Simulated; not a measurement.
# Cd_Zn in ZnS (F-43m), charge +1, part 2 of 2

One charge state (+1) of a substitutional impurity in ZnS (F-43m), run in a cell of 54 host atoms with 1 Zn taken out and 1 Cd put in.

Plane-wave PAW DFT, r2SCAN; relaxation and single points of a defect supercell at fixed charge in a uniform background.

So far: The structure; Relaxation, r2SCAN.

**2. Relaxation, r2SCAN (continued)**

Level of this step: plane-wave PAW DFT, r2SCAN; relaxation of all atoms of a defect supercell at fixed charge in a uniform background; PAW set soft_1.

Relaxation path:

```csv
step,energy less that of the first step (eV),largest force component (eV/Å)
1,0.0000,2.0983
2,-1.0551,0.4108
3,-1.2101,0.0692
4,-1.2102,0.0705
5,-1.2134,0.0123
6,-1.2135,0.0053
7,-1.2135,0.0017
```

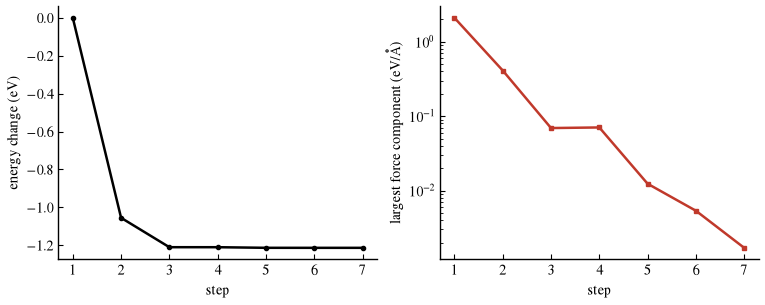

Energy and largest force along the relaxation.

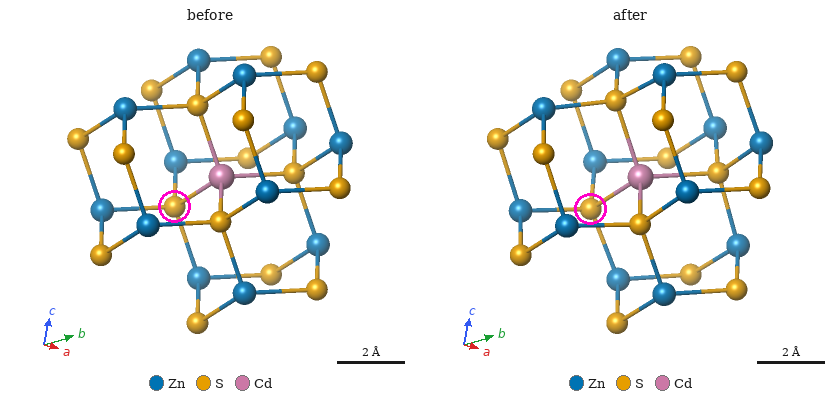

Before and after: the atoms that start within 5 Å of the centre. S22, which moves most, is ringed if it is among them.

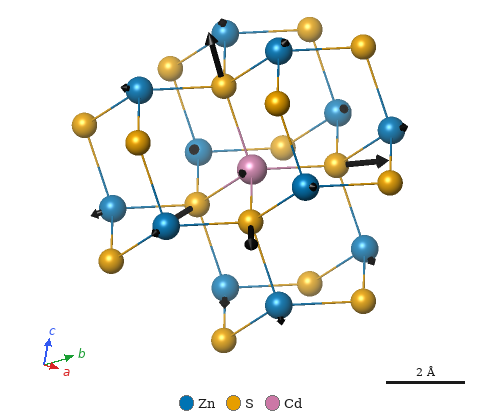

Displacements in the relaxation from the typed sites near the centre, exaggerated, the mean shift taken out; the longest in the cell stands for 0.17 Å.

The atoms that moved most (Å, from the sites as typed, ahead of the random displacement, the mean shift of all atoms taken out):

```csv
atom,dx,dy,dz,length
S22,-0.095,-0.096,-0.098,0.167
S24,0.096,0.095,-0.084,0.159
S28,0.092,-0.079,0.088,0.150
S40,-0.075,0.088,0.085,0.143
Zn45,-0.029,-0.027,0.008,0.041
Zn41,-0.030,0.005,-0.025,0.040
Zn29,0.003,-0.029,-0.026,0.039
Zn5,-0.026,0.016,-0.005,0.031
```

The largest force component ends at 0.0017 eV/Å, within the tolerance of 0.02 eV/Å. The energy fell by 1.21 eV, counted from the randomly displaced start.

Neighbours of Cd47 at the end:

```
atom  distance (Å)
 S22         2.475
 S40         2.489
 S28         2.493
 S24         2.499
Zn29         3.827
Zn41         3.829
Zn45         3.832
Zn25         3.836
Zn37         3.837
Zn35         3.839
Zn51         3.841
 Zn5         3.842
 Zn9         3.843
Zn43         3.859
Zn53         3.860
Zn11         3.860
```

**3. Single point on the relaxed structure**

Defect states can disperse in a cell of this size, so the energy is taken again at a 2×2×2 shifted mesh, on the relaxed structure. This run also reports how far each state near the gap is spread, and the spin density at the nuclei.

The sampling is now a 2×2×2 shifted mesh.

Input file qp1_M1.point/input.yaml:

```yaml
crystal:
  checkpoint: "../qp1_M1.relax.run"
  host: checkpoint
total_charge: 1
basis:
  ecutwfc: 500
  xc_grid: 2
hamiltonian:
  xc: r2scan
  pseudopotentials: { kind: paw, paw: { folder: soft_1 } }
kpoints:
  mp_grid: { grid: [2, 2, 2], shift: [0.5, 0.5, 0.5] }
magnetization:
  spin_polarized: true
  initial_magnetization: 1
  spin_locking: { lock_magnetization: hard }
scf:
  occupations: { method: fermi_dirac, width: 0.01 }
  max_iter: 80
output:
  forces: true
  eigenvalues: true
  charged_corrections:
    epsilon: 6.09
    static_epsilon: 9.21
    defect_position: [0.666667, 0.333333, 0.666667]
  eigenstates: { localisation: true }
  populations: true
  efg: {}
checkpoint:
  read: "../qp1_M1.relax.run"
  write: "../qp1_M1.point.run"
  compress: false
  write_wavefunctions: false
  write_every: 100000
```

On the command line:

```console
> dft run input.yaml --threads 4 --pin off --max-ram 15073MiB --backend cpu --events-out ev --progress --plain --runs-dir out
```

Numbers of over 12 decimals in the logs are rounded to 6 here.

What it wrote:

```text
[...]
crystal.checkpoint: the structure is that of <dir>, a `relax` run, at its step 7: its result, under r2scan at a charge of 1 e; 54 atoms read, 0 with a starting moment; crystal.structure_sha256 for this input is
Cd: output.efg is read without spin–orbit coupling, which moves field gradients at and beside such atoms by some per cent and up to a factor of two; PAW files take it under magnetization.noncollinear and magnetization.spin_orbit
[...]
Crystal: 54 atoms, lattice volume = 1057.178 Å³
Basis set: ecut = 500 eV, 26813 PW (Γ), exchange–correlation on 180×180×180 points (8 copies of the dense FFT grid, shifted against one another)
Bands: 301, of which v1, the nominal top of the filled ones, is band 247 counted from 1 (246 counted from 0)
Symmetry: 1 space group operations
[...]
k-points: 4 of 8 (time reversal used)
[...]
Stability of the state it starts from, as read at its close in the collinear treatment: not read, because the mixer in use, unlike msr1, does not test its closes by its own steps (another_mixer); its run was given moments
Starting moments: Σ|m| = 1 μB on 54 of 54 sites; this step starts from the density that it was given
[...]
SCF iter   1: F=—  HF=-119250.843083 eV  |F-HF|=—  |Δ(HF+E_count)|=         —  Δρ=1.55e-3 (↑1.04e-3 ↓1.55e-3)  dr2=6.89e-2  dr2_τ=7.19e-4  dr2_m=3.21e-3  M=1.000 μB ∫|m|=1.146 μB  β_m=1.20  ethr=1.35e-5  ⟨swp⟩=13.1  Hψ=20153  notcnv=0  defer=33
[...]
spin=Collinear: Kerker preconditioning applied to the charge; magnetization (m = ρ↑ − ρ↓) channel mixes plain (no charge-response kernel on spin).
SCF iter   2: F=—  HF=-119250.843103 eV  |F-HF|=—  |Δ(HF+E_count)|=   2.05e-5  Δρ=9.92e-4 (↑8.72e-4 ↓9.92e-4)  dr2=4.19e-2  dr2_τ=5.47e-5  dr2_m=1.29e-4  M=1.000 μB ∫|m|=1.144 μB  β_m=1.20  ethr=1.35e-5  ⟨swp⟩=2.5  Hψ=3567  notcnv=0  defer=393  κ⁻¹=1.0e0(r=1)
[...]
SCF iter  12: F=-119250.836569 eV  HF=-119250.836569 eV  |F-HF|=5.05e-9  |Δ(HF+E_count)|=   7.10e-9  Δρ=7.02e-7 (↑5.82e-7 ↓7.02e-7)  dr2=1.12e-8  dr2_τ=2.41e-10  dr2_m=3.77e-10  M=1.000 μB ∫|m|=1.141 μB  ethr=5.73e-12  ⟨swp⟩=3.0  Hψ=6312  notcnv=0
SCF 1 converged in 12 iterations: F = -119250.836569 eV  dr2 = 1.12e-8
[...]
this state was not tested for a lower state beside it, because the mixer in use, unlike msr1, does not test its closes by its own steps (another_mixer; see scf.mixing.algorithm and scf.lower_state_search)
SCF converged after 12 iterations
Magnetization: 1.0000 μB (247.0000 up, 246.0000 down)
Absolute magnetization: 1.1467 μB (∫|ρ↑−ρ↓|, with the PAW one-centre terms)
[...]
Per-site moments (μB) at R_I (Å): [(0.00371299, 0.959133), (0.029540, 0.955971), (0.00368193, 0.958631), [... 51 left out ...]
Free energy (F): -119250.836569 eV
[...]
Internal energy: -119250.831853 eV  (E = F + TS)
E sigma→0 (E₀):  -119250.834211 eV
Entropy (-TS):   -0.004716 eV (-0.087 meV/atom)
Fermi energy:    5.599924 (↑ 7.270842, ↓ 5.537773) eV
[...]
--- Forces (eV/Å), atoms counted from 1 ---
  atom   1  Zn     0.03522265     0.01994668     0.00543989
  atom   2  S     -0.04222553    -0.00086255    -0.00183554
  [... 2 atoms left out ...]
  atom   5  Zn     0.05498564     0.02240067    -0.02140223
  [... 3 atoms left out ...]
  atom   9  Zn     0.04318926     0.01443627     0.00213938
  [... 1 atom left out ...]
  atom  11  Zn     0.04794781     0.02781443    -0.00137996
  [... 10 atoms left out ...]
  atom  22  S      0.00361197     0.01775520     0.03815534
  [... 1 atom left out ...]
  atom  24  S     -0.06771428    -0.04988880    -0.00589843
  [... 3 atoms left out ...]
  atom  28  S     -0.05557362    -0.04048240    -0.00809853
  [... 11 atoms left out ...]
  atom  40  S     -0.06423946    -0.03037844    -0.00106306
  [... 6 atoms left out ...]
  atom  47  Cd     0.05559453     0.03374516    -0.00183375
  [... 3 atoms left out ...]
  atom  51  Zn     0.03719425     0.02242078     0.00410719
  [... 1 atom left out ...]
  atom  53  Zn     0.04276040     0.03027021    -0.00375647
  [... 1 atom left out ...]
  max |Σ_I F_I| component: 1.22e-3 eV/Å
--- PAW observables at the nuclei: V_zz in 10²¹ V/m², potentials from the cell's mean, atoms counted from 1 ---
  [... 8 lines on atoms farther from the defect left out ...]
  atom   5  Zn V_zz =    -0.762925   η = 0.2310   by run symmetry: allowed
            electrostatic potential = -3942.504725 V   contact ρ = 169878.573346 e/Å³   contact ρ_s (e/Å³): all electrons -0.159781, valence -0.155925
  [... 6 lines on atoms farther from the defect left out ...]
  atom   9  Zn V_zz =    -0.719518   η = 0.6440   by run symmetry: allowed
[...]
atom  11  Zn V_zz =    -0.640009   η = 0.9510   by run symmetry: allowed
[...]
atom  22  S  V_zz =    -1.781647   η = 0.0047   by run symmetry: allowed
[...]
atom  24  S  V_zz =    -0.765471   η = 0.7741   by run symmetry: allowed
[...]
atom  28  S  V_zz =    -0.767791   η = 0.7681   by run symmetry: allowed
[...]
atom  40  S  V_zz =    -0.762831   η = 0.7589   by run symmetry: allowed
[...]
atom  47  Cd V_zz =    -1.786316   η = 0.2341   by run symmetry: allowed
[...]
atom  51  Zn V_zz =    -0.685034   η = 0.9775   by run symmetry: allowed
[...]
atom  53  Zn V_zz =    -0.673244   η = 0.6548   by run symmetry: allowed
[...]
--- Charged-cell corrections in eV (Makov–Payne, q = +1.000 e, ε = 6.090 of the electrons, 9.210 with the ions) ---
[...]
E_corr1          = +0.335193  (monopole, q²α_M/2εL)
  F Makov-Payne    = n/a  (the rows are of the electrons' constant alone; dft place-levels tells what screens the charge)
[...]
--- Band table (eV; the first three rows and the last of 8) ---
[...]
[... further k-points left out ...]
--- Löwdin populations: 54 sites ---
  site symbol       q [e]    m [muB]
     0     Zn     10.6701     0.0006
     1      S      7.1027     0.0456
  [... 2 atoms left out ...]
     4     Zn     10.6668     0.0010
  [... 3 atoms left out ...]
     8     Zn     10.6669     0.0011
  [... 1 atom left out ...]
    10     Zn     10.6664     0.0010
  [... 10 atoms left out ...]
    21      S      7.1057     0.0408
  [... 1 atom left out ...]
    23      S      7.1012     0.0530
  [... 3 atoms left out ...]
    27      S      7.1018     0.0515
  [... 11 atoms left out ...]
    39      S      7.1022     0.0507
  [... 6 atoms left out ...]
    46     Cd     18.6916     0.0018
  [... 3 atoms left out ...]
    50     Zn     10.6670     0.0011
  [... 1 atom left out ...]
    52     Zn     10.6664     0.0010
  [... 1 atom left out ...]
  spilling = 0.010276 (of n_electrons = 493.000000)
```

It took 5.9 min on 4 threads of Arm Neoverse V2, shared host; peak memory 8.2 GiB.

In the SCF lines HF is the Harris–Foulkes energy and dr2 the Hartree energy of the density residual, in eV; the loop may stop once dr2 is under the threshold and the program's other checks hold. Hψ counts applications of the Hamiltonian.

Under r2SCAN at a 2×2×2 shifted mesh the largest force component on this structure is 0.07 eV/Å.

States next to the filling edge at the first k-point, on the run's own zero (eigenstates.tsv). The participation number counts the atoms that a state is spread over, of 54; bands count from 0.

```
spin  band  energy (eV)  occupation  participation  largest share on  share
down   239        5.056        1.00           36.6                S6   0.04
down   240        5.089        1.00           34.2               S40   0.07
down   241        5.093        1.00           33.7               S24   0.07
down   242        5.203        1.00           40.5               S22   0.06
down   243        5.287        1.00           40.0               S40   0.05
down   244        5.299        1.00           39.9               S24   0.06
down   245        5.706        0.00           40.6               S40   0.04
down   246        5.714        0.00           40.3               S24   0.05
down   247        8.889        0.00           53.1              Cd47   0.03
down   248        9.634        0.00           51.5              Zn31   0.03
down   249        9.777        0.00           51.0              Cd47   0.04
  up   241        5.044        1.00           33.9               S24   0.07
  up   242        5.187        1.00           41.0               S22   0.06
  up   243        5.237        1.00           40.6               S40   0.05
  up   244        5.247        1.00           40.5               S24   0.05
  up   245        5.653        1.00           41.1               S40   0.04
  up   246        5.659        1.00           40.9               S24   0.04
  up   247        8.879        0.00           53.1              Cd47   0.03
  up   248        9.634        0.00           51.5              Zn31   0.03
  up   249        9.774        0.00           50.9              Cd47   0.04
  up   250        9.939        0.00           45.6              Zn21   0.06
  up   251        9.968        0.00           50.2              Zn23   0.03
```

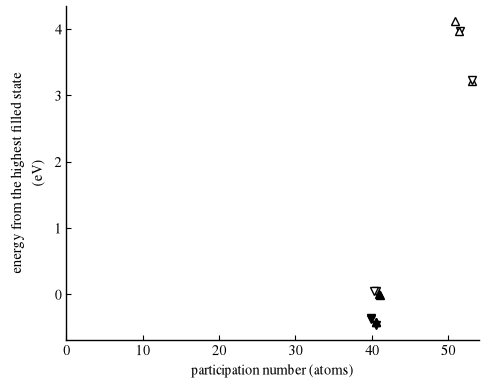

States next to the filling edge at the first k-point: energy against spread. Filled marks are occupied, open marks empty; triangles up and down are the spins.

Valence electrons by atom (Löwdin), nearest atoms first, with the excess over far atoms of the same element, which can also hold differences between inequivalent host sites (the log counts sites from 0):

| atom | distance from the centre (Å) | electrons | excess |
| --- | --- | --- | --- |
| Cd47 | 0.02 | 18.692 | - |
| S40 | 2.48 | 7.102 | -0.004 |
| S28 | 2.48 | 7.102 | -0.005 |
| S22 | 2.50 | 7.106 | -0.001 |
| S24 | 2.50 | 7.101 | -0.005 |
| Zn51 | 3.83 | 10.667 | -0.003 |
| Zn9 | 3.83 | 10.667 | -0.003 |
| Zn11 | 3.84 | 10.666 | -0.004 |

The atoms' spheres hold 0.77 of the 1 μB, none over 0.04 μB.

Contact couplings A = (2/3) μ0 ge μB gN μN ρs / (2S h), for each element's most abundant magnetic isotope:

| atom | isotope | distance from the centre (Å) | contact spin density (e/Å³) | A (MHz) |
| --- | --- | --- | --- | --- |
| Cd47 | 111Cd | 0.02 | -0.415 | 58.6 |
| Zn37 | 67Zn | 3.84 | -0.165 | -6.9 |
| Zn25 | 67Zn | 3.84 | -0.164 | -6.8 |
| Zn51 | 67Zn | 3.83 | -0.164 | -6.8 |
| Zn9 | 67Zn | 3.83 | -0.162 | -6.7 |
| Zn35 | 67Zn | 3.84 | -0.161 | -6.7 |
| Zn5 | 67Zn | 3.84 | -0.160 | -6.6 |
| Zn43 | 67Zn | 3.85 | -0.159 | -6.6 |
| Zn21 | 67Zn | 6.60 | -0.157 | -6.5 |
| Zn53 | 67Zn | 3.84 | -0.156 | -6.5 |

From the caveats of place-levels on the r2SCAN run of this state at a 2×2×2 shifted mesh, each cut to its opening words:

- charge +1 (1 μB): it parts from the run at its places by a charge that spreads by about 3.5 Å along one vector (1.6 Å or more is wide), by its potential at epsilon 6.09, taken [...]
- charge +1 (1 μB): a band-filling correction moves a carrier to the host's band edge, which changes its energy by -0.226 eV
- charge +1 (1 μB): its moments are held at its close (magnetization.spin_locking), by a field of 0.060 eV a Bohr magneton, and its energy and levels are of the state that this [...]
- charge +1 (1 μB): flagged: stability check not made

**4. What came out**

* charge: +1
* total moment: 1.00 μB, locked in the input
* energy gained in the first finished relaxation of this state as set up: 1.21 eV, from the randomly displaced start
* largest displacement from the ideal sites: 0.17 Å
* neighbours of Cd47: S 2.47, S 2.49, S 2.49, S 2.50, Zn 3.83, Zn 3.83, Zn 3.83, Zn 3.84, Zn 3.84, Zn 3.84, Zn 3.84, Zn 3.84, Zn 3.84, Zn 3.86 Å
* move of Cd47 off its site: 0.03 Å
* states at the filling edge: filled in part

In words: At charge +1 the cell relaxes by 1.21 eV from its start (a figure that depends in part on that start) in its first finished relaxation; after the last one (r2SCAN) atoms stand up to 0.17 Å from the ideal sites. place-levels (r2SCAN) holds charge +1 at 1 μB, and puts (+1/0) at 0.00 eV (with band filling) above the valence top, with a gap of 2.70 eV. The energy fell by 1.214 eV from the randomly displaced start; against the sites as typed, S22 ends farthest off, by 0.17 Å, once the mean shift is taken out. Against a neutral run at the same places, place-levels reads the difference in charge as wide (3.50 Å where it is widest against the cell, wide from 1.62 Å); the carrier so read can be that of either run. Under r2SCAN at a 2×2×2 shifted mesh, some levels at the filling edge are filled in part, under a smearing of 0.01 eV. Under r2SCAN at a 2×2×2 shifted mesh, the place-levels run that reads this state adds a band-filling term of -0.23 eV, which it does where it finds carriers beyond a band edge of the host. Under r2SCAN the spin or a carrier reads as spread out; as far as it is, those hyperfine couplings shrink as the cell grows and aren't those of a centre alone. What this leaves open: r2SCAN makes the gap too small and tends to spread out bound carriers; spin–orbit coupling, which can matter with heavy atoms, is left out.

[Logs are printed without paths, hosts, clocks, repeated set-up lines and the standing remarks that a program may print on its own settings, such as how far it seeks lower states.]

[Hosts, paths, dates, database ids (printed as entryN), source tags and the programs' standing remarks are cut or masked in the printed files.]

[A defect's name tells the site on which it was built; relaxed atoms can leave that site.]

[For some hosts the program warned that the k-mesh of the response run may be too coarse for force constants and the static dielectric constant; such warnings are not shown here.]
